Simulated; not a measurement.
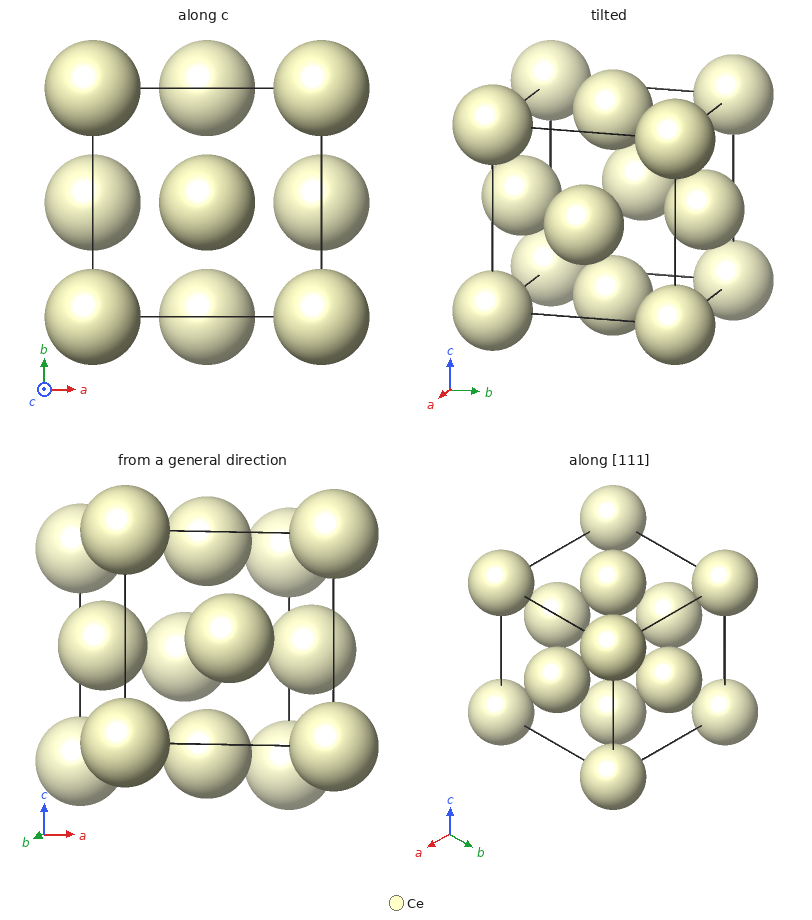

Crystal structure, spheres-only style, seen along the c axis, slightly off an axis, from a general direction and along [111]. The wireframe shows the conventional unit cell.

**Give the number of atoms in the outlined cell.**

4 (cerium), counting shared atoms by their share.

**Give the space group.**

Fm-3m (No. 225), with Ce on 4a.

**To which structure type does it belong?**

Face-centred cubic (Cu type).

The structure was taken from a structure as deposited in the Crystallography Open Database. Earlier steps of the study may have refined or changed the cell and positions. The program was used for an electronic-structure calculation on it.

The run behind this (2 atoms in its input) took 45 s of wall time on 4 threads (processor not recorded). The program was a development build.
